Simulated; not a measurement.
# Bands of MoS₂ along high-symmetry lines

MoS₂ (space group P6̄m2, No. 187), a = 3.141 Å and c = 17.338 Å. The plot shows bands calculated with the r²SCAN functional (a plane-wave cutoff of 500 eV and 9 × 9 × 2 k-points). Dots are the computed points. Zero is the top of the valence band.

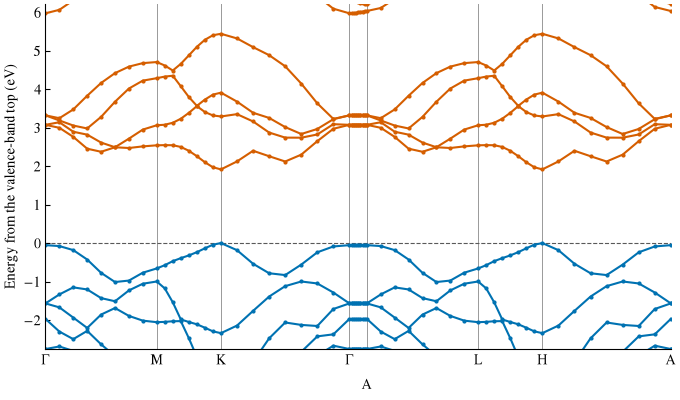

Both band edges lie at K and H on this path. The smallest gap on the path, 1.92 eV, is a vertical one to within 0.01 eV. Spin–orbit coupling isn't included.

Measured cost: 23 s on 4 threads of Arm Neoverse V1, shared host (SCF, dense-mesh levels and bands, from a saved state, r2SCAN, MoS2, 3 atoms, k-mesh 9×9×2, cutoff 500 eV, dense mesh 18×18×4). The earlier runs whose files it reads are not counted.
